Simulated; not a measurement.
# Charge state 0 of V_O-Se_P in BiPO4 (P2_1/m), part 2 of 2

Aim: the structure, spin and electronic states of V_O-Se_P in BiPO4 (P2_1/m) with charge 0. The model is a cell of 24 host atoms with 1 site emptied and Se put on another atom's site.

Plane-wave PAW DFT, PBEsol; relaxation and single points of a defect supercell.

So far: The starting structure; Relaxation, PBEsol.

### Step 2. Relaxation, PBEsol (continued)

Level of this step: plane-wave PAW DFT, PBEsol; relaxation of all atoms of a defect supercell.

Step by step:

```
step  energy less that of the first step (eV)  largest force component (eV/Å)
   1                                   0.0000                         12.4124
   2                                  -1.8942                          4.5236
   3                                  -2.5140                          1.2741
   4                                  -2.5961                          0.8208
   5                                  -2.6298                          0.4892
   6                                  -2.6309                          0.2234
   7                                  -2.6425                          0.2562
   8                                  -2.6439                          0.2037
   9                                  -2.6457                          0.2314
  10                                  -2.6521                          0.1158
  11                                  -2.6540                          0.1176
  12                                  -2.6538                          0.1150
  13                                  -2.6540                          0.1177
  14                                  -2.6539                          0.1150
  15                                  -2.6558                          0.0888
  16                                  -2.6562                          0.0390
  17                                  -2.6565                          0.0278
  18                                  -2.6566                          0.0225
  19                                  -2.6566                          0.0148
```

Relaxation steps 12, 14 were tried and not accepted.

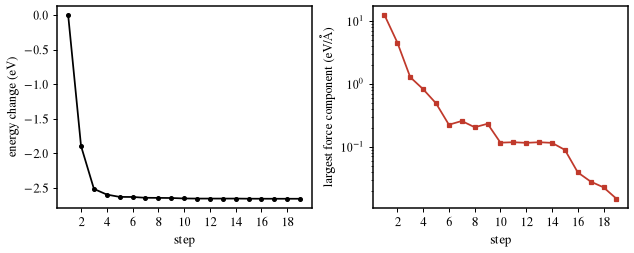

Energy and largest force along the relaxation.

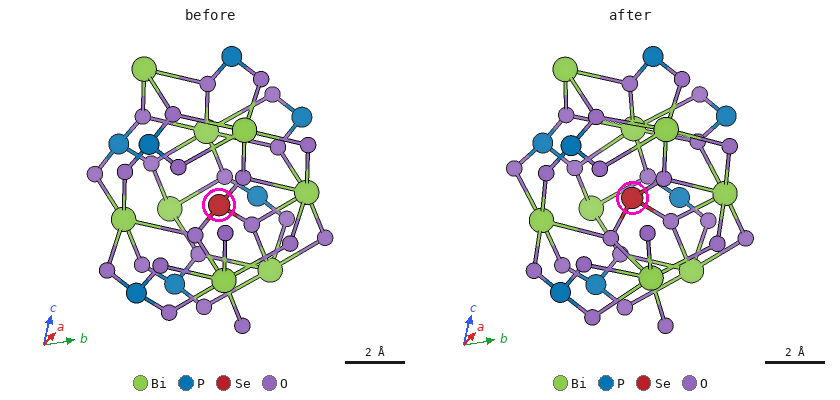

Before and after: the atoms that start within 5 Å of the centre. Se6, which moves most, is ringed if it is among them.

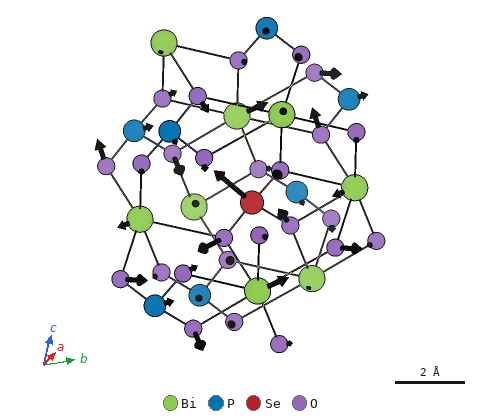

Displacements in the relaxation from the typed sites near the centre, exaggerated, the mean shift taken out; the longest in the cell stands for 0.40 Å.

The atoms that moved most (Å, from the sites as typed, ahead of the random displacement, the mean shift of all atoms taken out):

```
atom      dx      dy      dz  length
 Se6   0.055   0.081  -0.392   0.404
 O20  -0.074  -0.218  -0.231   0.327
  O9  -0.146   0.017   0.203   0.251
 O19   0.176  -0.129   0.093   0.237
 Bi1   0.189   0.007   0.103   0.215
 O21   0.070   0.149  -0.109   0.197
 O10   0.079  -0.001  -0.162   0.180
 O18  -0.100   0.061   0.050   0.127
```

Final coordinates:

```xyz
23
Lattice="-0.4297 7.1984 4.7107 4.2922 0.0000 4.6867 4.7220 7.1984 -0.0240" Properties=species:S:1:pos:R:3 pbc="T T T"
Bi    5.0653    5.4053    5.4185
Bi    4.7836   12.5785    5.2402
Bi    3.6894    1.8550    4.0930
Bi    3.6941    8.9722    4.0581
P     2.8998    5.4114    3.1395
Se    7.1770   12.6778    7.3627
P     1.4399    1.7671    1.6660
P     5.7127    9.0305    6.3399
O     3.3425    4.2049    4.0022
O     3.5678   11.3857    3.6368
O     5.8286    8.9701    3.1526
O     5.3932    9.0410    7.8489
O     0.7562    0.5785    0.9255
O     5.0889    7.8028    5.6173
O     5.1320    3.0035    5.6229
O     5.0467   10.2174    5.5738
O     3.5607    6.6249    3.8405
O     7.6817   13.8689    8.5350
O     3.3082    5.2694    1.6482
O     5.9434    5.1806    2.9536
O     1.3657    5.5474    3.1004
O     7.2530    9.0575    6.2282
O     2.5478    8.9109    6.2740
```

The largest force component ends at 0.0148 eV/Å, within the tolerance of 0.02 eV/Å. The energy fell by 2.66 eV, counted from the randomly displaced start.

The atoms nearest to the centre after the run:

```
atom  distance (Å)
 Se6         0.388
 O10         1.890
 O20         1.896
 O18         2.038
 Bi1         2.979
 Bi2         3.048
 O21         3.202
  O9         3.340
```

### Step 3. Single point on the relaxed structure

This run also reports how far each state near the gap is spread, and the spin density at the nuclei.

Input file q0_M1.point/input.yaml:

```yaml
crystal:
  checkpoint: "../q0_M1.relax.run"
  host: checkpoint
basis:
  ecutwfc: 420
  xc_grid: 2
hamiltonian:
  xc: pbesol
kpoints:
  mp_grid: { grid: [2, 2, 2], shift: [0.5, 0.5, 0.5] }
magnetization:
  spin_polarized: true
  initial_magnetization: 1
  spin_locking: { lock_magnetization: hard }
scf:
  occupations: { method: fixed }
  max_iter: 80
output:
  forces: true
  eigenvalues: true
  charged_corrections:
    epsilon: [4.41, 4.08, 4.45]
    static_epsilon: [[43.13, 0.0, -29.93], [0.0, 29.24, 0.0], [-29.93, 0.0, 48.65]]
    defect_position: [0.78353, 0.710107, 0.96647]
  eigenstates: { localisation: true }
  populations: true
  efg: {}
  band_densities: [{ bands: [v1, v1] }, { bands: [c1, c1] }]
  write_density: true
  write_potential: true
  volumetric_format: npy
checkpoint:
  read: "../q0_M1.relax.run"
  write: "../q0_M1.point.run"
  compress: false
  write_wavefunctions: false
  write_every: 100000
```

Run with:

```console
$ dft run input.yaml --threads 4 --pin off --max-ram 13189MiB --backend cpu --events-out ev --progress --plain --runs-dir out
```

Numbers of over 12 decimals in the logs are rounded to 6 here.

The program printed:

```text
[...]
crystal.checkpoint: the structure is that of <dir>, a `relax` run, at its step 19: its result, under pbesol at a charge of 0 e; 23 atoms read, 0 with a starting moment; crystal.structure_sha256 for this input is
Bi: output.efg is read without spin–orbit coupling, which moves field gradients at and beside such atoms by some per cent and up to a factor of two; PAW files take it under magnetization.noncollinear and magnetization.spin_orbit
[...]
Crystal: 23 atoms, lattice volume = 320.089 Å³
Basis set: ecut = 420 eV, 6269 PW (Γ), exchange–correlation on 120×90×120 points (8 copies of the dense FFT grid, shifted against one another)
Bands: 114, of which v1, the nominal top of the filled ones, is band 91 counted from 1 (90 counted from 0)
Symmetry: 1 space group operations
[...]
k-points: 4 of 8 (time reversal used)
[...]
Stability of the state it starts from, as read at its close in the collinear treatment: not read negative (Ritz values of 1 − χ₀K, real part plus size of imaginary part, from 1.1 to 1.2, by its mixing steps under no symmetry); [...]
Starting moments: Σ|m| = 1 μB on 23 of 23 sites; this step starts from the density that it was given
[...]
SCF iter   1: F=—  HF=-65025.922915 eV  |F-HF|=—  |Δ(HF+E_count)|=         —  Δρ=2.02e-6 (↑2.01e-6 ↓2.02e-6)  dr2=4.17e-8  dr2_m=9.43e-11  M=1.000 μB ∫|m|=1.023 μB  β_m=0.30  ethr=7.29e-11  ⟨swp⟩=3.5  Hψ=2187  notcnv=0
[...]
SCF iter   2: F=-65025.922915 eV  HF=-65025.922915 eV  |F-HF|=1.08e-8  |Δ(HF+E_count)|=   1.16e-9  Δρ=1.05e-6 (↑1.03e-6 ↓1.05e-6)  dr2=1.13e-8  dr2_m=5.25e-11  M=1.000 μB ∫|m|=1.023 μB  ethr=2.30e-11  ⟨swp⟩=9.0  Hψ=5177  notcnv=0
SCF 1 converged in 2 iterations: F = -65025.922915 eV  dr2 = 1.13e-8
[...]
SCF converged after 2 iterations
[...]
Magnetization: 1.0000 μB (91.0000 up, 90.0000 down)
Absolute magnetization: 1.0292 μB (∫|ρ↑−ρ↓|, with the PAW one-centre terms)
[...]
Per-site moments (μB) at R_I (Å): [(0.137975, 0.992439), (0.00726488, 0.912486), (0.00138301, 0.964213), [... 20 left out ...]
Free energy (F): -65025.922915 eV
[...]
Internal energy: -65025.922915 eV  (E = F + TS)
E sigma→0 (E₀):  -65025.922915 eV
Fermi energy:    9.865813 (↑ 9.865813, ↓ 6.697093) eV
[...]
--- Forces (eV/Å), atoms counted from 1 ---
  atom   1  Bi     0.00198100     0.00018267    -0.00230625
  atom   2  Bi     0.00180058     0.00049763     0.00574189
  [... 3 atoms left out ...]
  atom   6  Se    -0.00559124     0.00164171     0.00358631
  [... 2 atoms left out ...]
  atom   9  O      0.00322147     0.00033538    -0.00449854
  atom  10  O      0.00092523    -0.00387316    -0.00290638
  [... 2 atoms left out ...]
  atom  13  O     -0.00106906     0.00033632     0.00037909
  [... 3 atoms left out ...]
  atom  17  O     -0.00111275    -0.00570431    -0.00253657
  atom  18  O     -0.00123440     0.00037762    -0.00366620
  [... 1 atom left out ...]
  atom  20  O      0.00457491     0.00052354    -0.00126443
  atom  21  O      0.00656935    -0.00018546    -0.00316098
  [... 2 atoms left out ...]
  max |Σ_I F_I| component: 1.54e-5 eV/Å
--- PAW observables at the nuclei: V_zz in 10²¹ V/m², potentials from the cell's mean, atoms counted from 1 ---
  atom   1  Bi V_zz =  -123.276090   η = 0.0730   by run symmetry: allowed
            electrostatic potential = -17827.720855 V   contact ρ = 17884396.691567 e/Å³   contact ρ_s (e/Å³): all electrons -6.561896, valence -6.747375
  atom   2  Bi V_zz =   +22.056894   η = 0.9883   by run symmetry: allowed
[...]
atom   6  Se V_zz =   -26.447537   η = 0.4441   by run symmetry: allowed
[...]
atom   9  O  V_zz =    +8.271464   η = 0.3946   by run symmetry: allowed
[...]
atom  10  O  V_zz =   +13.862109   η = 0.5620   by run symmetry: allowed
[...]
atom  13  O  V_zz =    +8.365179   η = 0.7202   by run symmetry: allowed
[...]
atom  17  O  V_zz =    +8.391526   η = 0.5231   by run symmetry: allowed
[...]
atom  18  O  V_zz =   +13.107213   η = 0.5083   by run symmetry: allowed
[...]
atom  20  O  V_zz =   +10.513224   η = 0.3816   by run symmetry: allowed
[...]
atom  21  O  V_zz =    +7.095235   η = 0.8486   by run symmetry: allowed
[...]
--- Band table (eV; the first three rows and the last of 8) ---
[...]
[... further k-points left out ...]
--- Löwdin populations: 23 sites ---
  site symbol       q [e]    m [muB]
     0     Bi     13.8218     0.5752
     1     Bi     13.5160     0.0338
  [... 3 atoms left out ...]
     5     Se     14.5309     0.1234
  [... 2 atoms left out ...]
     8      O      6.8063     0.0105
     9      O      6.7376     0.0176
  [... 2 atoms left out ...]
    12      O      6.8057     0.0011
  [... 3 atoms left out ...]
    16      O      6.8001     0.0043
    17      O      6.7288     0.0280
  [... 1 atom left out ...]
    19      O      6.7212     0.1028
    20      O      6.7992     0.0068
  [... 2 atoms left out ...]
  spilling = 0.010113 (of n_electrons = 181.000000)
--- Band densities, each state counted as filled ---
  window                                       electrons  max residual (eV)  cut levels
  bands: [v1, v1]                    1.000000 + 1.000000             3.6e-5           0
  bands: [c1, c1]                    1.000000 + 1.000000             1.8e-4           0
```

Run time: 14 s. Hardware: 4 threads of Arm Neoverse V1, shared host; peak memory 1.1 GiB; 52 s of CPU time.

States next to the filling edge at the first k-point, on the run's own zero (eigenstates.tsv). The participation number counts the atoms that a state is spread over, of 23; bands count from 0.

```
spin  band  energy (eV)  occupation  participation  largest share on  share
down    84        5.890        1.00           12.7               O20   0.16
down    85        5.942        1.00           14.3               O20   0.13
down    86        6.147        1.00            8.6               O21   0.21
down    87        6.227        1.00           13.6               O18   0.14
down    88        6.380        1.00            9.2               O11   0.13
down    89        6.488        1.00           13.1               O20   0.17
down    90        9.944        0.00            5.6               Bi1   0.35
down    91       10.801        0.00            8.0               Se6   0.28
down    92       10.966        0.00           11.8               Se6   0.19
down    93       11.655        0.00           14.5               Bi3   0.15
down    94       11.773        0.00           14.0               Bi1   0.18
  up    85        5.903        1.00           12.7               O20   0.14
  up    86        6.106        1.00            9.2               O21   0.21
  up    87        6.183        1.00           14.0                O9   0.12
  up    88        6.365        1.00            9.2               O11   0.14
  up    89        6.435        1.00           14.9               O20   0.12
  up    90        9.322        1.00            4.7               Bi1   0.41
  up    91       10.690        0.00            7.3               Se6   0.31
  up    92       10.804        0.00           11.4               Se6   0.20
  up    93       11.556        0.00           13.1               Bi1   0.19
  up    94       11.638        0.00           13.9               Bi1   0.18
  up    95       11.898        0.00           13.6               Bi3   0.14
```

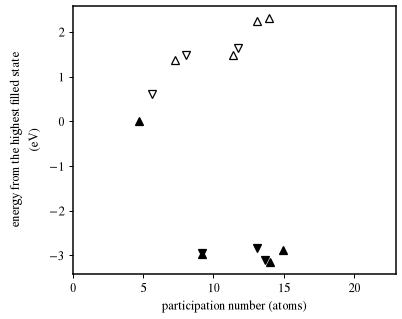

States next to the filling edge at the first k-point: energy against spread. Filled marks are occupied, open marks empty; triangles up and down are the spins.

Under PBEsol at the first k-point of a 2×2×2 shifted mesh, the highest filled state is spin up, spread over 5 of 23 atoms, and the lowest empty one, 0.62 eV above it, is spin down, spread over 6 of 23 atoms.

Valence electrons by atom (Löwdin), nearest atoms first, with the excess over far atoms of the same element, which can also hold differences between inequivalent host sites (the log counts sites from 0):

```
atom  distance from the centre (Å)  electrons  excess
 Se6                          0.39     14.531       -
 O10                          1.89      6.738  -0.054
 O20                          1.90      6.721  -0.070
 O18                          2.04      6.729  -0.063
 Bi1                          2.98     13.822   0.388
 Bi2                          3.05     13.516   0.082
 O21                          3.20      6.799   0.008
  O9                          3.34      6.806   0.015
```

The largest moments in the atoms' spheres: Bi1 0.14, O20 0.08, Se6 0.03, O18 0.02, O19 0.02, O10 0.01 μB.

Isotropic hyperfine couplings from the contact spin densities (Fermi contact term with core polarisation, no dipolar part), the largest:

```
atom  isotope  distance from the centre (Å)  contact spin density (e/Å³)  A (MHz)
 Bi1    209Bi                          2.98                        -6.56   -710.7
 Se6     77Se                          0.39                         3.71    471.2
 Bi2    209Bi                          3.05                         2.29    247.8
 O20      17O                          1.90                        0.914    -82.1
 O19      17O                          4.05                        0.576    -51.7
 O21      17O                          3.20                        0.205    -18.5
 O18      17O                          2.04                        0.153    -13.8
  O9      17O                          3.34                        0.150    -13.5
 O10      17O                          1.89                        0.132    -11.9
  P5      31P                          3.90                       0.0323      8.7
```

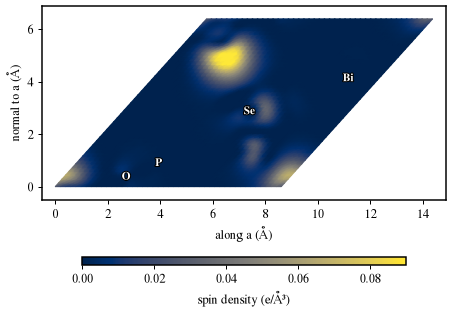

Spin density in the ac plane at fractional y = 0.710, through the centre, with atoms of Bi and Se and P and O within 0.45 Å of it.

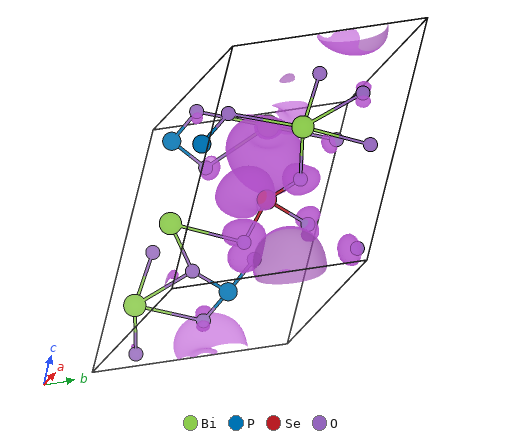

Surface of spin density = 0.012 e/Å³, which holds about 70 % of the integral of its size. Bonds to atoms that aren't drawn are left out.

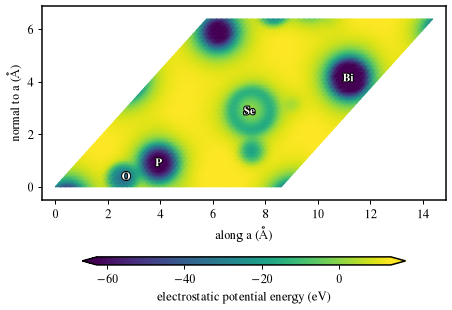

Electrostatic potential energy in the ac plane at fractional y = 0.710, through the centre, with atoms of Bi and Se and P and O within 0.45 Å of it. With pseudopotentials it is smooth inside the atoms' cores, unlike the true potential.

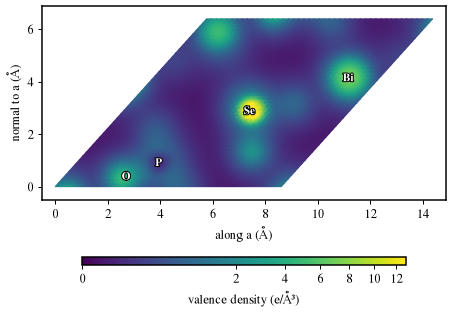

Valence density in the ac plane at fractional y = 0.710, through the centre, with atoms of Bi and Se and P and O within 0.45 Å of it. It is the smooth field of the valence electrons, not physical close to the nuclei. The colour scale is stretched toward low values.

### Step 4. A series in cutoff

Input file q0_M1.s0/input.yaml:

```yaml
crystal:
  checkpoint: "../q0_M1.relax.run"
  host: checkpoint
basis:
  ecutwfc: 250
  xc_grid: 2
hamiltonian:
  xc: pbesol
kpoints:
  mp_grid: { grid: [2, 2, 2], shift: [0.5, 0.5, 0.5] }
magnetization:
  spin_polarized: true
  initial_magnetization: 1
  spin_locking: { lock_magnetization: hard }
scf:
  occupations: { method: fixed }
  max_iter: 80
output:
  forces: true
  eigenvalues: true
  charged_corrections:
    epsilon: [4.41, 4.08, 4.45]
    static_epsilon: [[43.13, 0.0, -29.93], [0.0, 29.24, 0.0], [-29.93, 0.0, 48.65]]
    defect_position: [0.78353, 0.710107, 0.96647]
checkpoint:
  write: "../q0_M1.s0.run"
  compress: false
  write_wavefunctions: false
  write_every: 100000
```

Single points on the same structure, on Arm Neoverse V1, shared host:

```
setting  threads  energy less the last (eV)  largest force (eV/Å)  SCF cycles   time  peak memory (GiB)
    250        4                    33.5644                 0.985          12  9.4 s               0.65
    300        4                     7.3512                 0.365          12   12 s               0.77
    380        4                     0.5160                 0.015          12   18 s               0.98
    460        4                     0.0283                 0.015          12   23 s                1.2
    600        4                     0.0058                 0.015          12   33 s                1.6
    700        4                     0.0000                 0.015          12   41 s                2.0
```

### Step 5. Summary of results

```yaml
charge: 0
total_moment: 1.00 μB, locked in the input
energy_gained_in_the_first_finished_relaxation_of_this_state_as_set_up: 2.66 eV, from the randomly displaced start
largest_displacement_from_the_ideal_sites: 0.40 Å
atoms_nearest_to_the_centre: Se 0.39, O 1.89, O 1.90, O 2.04, Bi 2.98, Bi 3.05 Å
highest_filled_state_at_the_first_k_point: spin up, spread over 5 of 23 atoms
lowest_empty_state_at_the_first_k_point: 0.62 eV above it, spin down, spread over 6 of 23 atoms
largest_contact_hyperfine_coupling: -711 MHz (209Bi, Bi1)
```

At charge 0 the cell relaxes by 2.66 eV from its start (a figure that depends in part on that start) in its first finished relaxation; after the last one (PBEsol) atoms stand up to 0.40 Å from the ideal sites; at the first k-point the highest filled state is spread over 5 of 23 atoms and the lowest empty one lies 0.62 eV above it. The energy fell by 2.657 eV from the randomly displaced start; against the sites as typed, Se6 ends farthest off, by 0.40 Å, once the mean shift is taken out. What this leaves open: the images are only 6.4 Å apart; PBEsol makes the gap too small and tends to spread out bound carriers; spin–orbit coupling, which can matter with heavy atoms, is left out.

[Logs are printed without paths, hosts, clocks, repeated set-up lines and the standing remarks that a program may print on its own settings, such as how far it seeks lower states.]

[Hosts, paths, dates, database ids (printed as entryN), source tags and the programs' standing remarks are cut or masked in the printed files.]

[A defect's name tells the site on which it was built; relaxed atoms can leave that site.]

[For some hosts the program warned that the k-mesh of the response run may be too coarse for force constants and the static dielectric constant; such warnings are not shown here.]
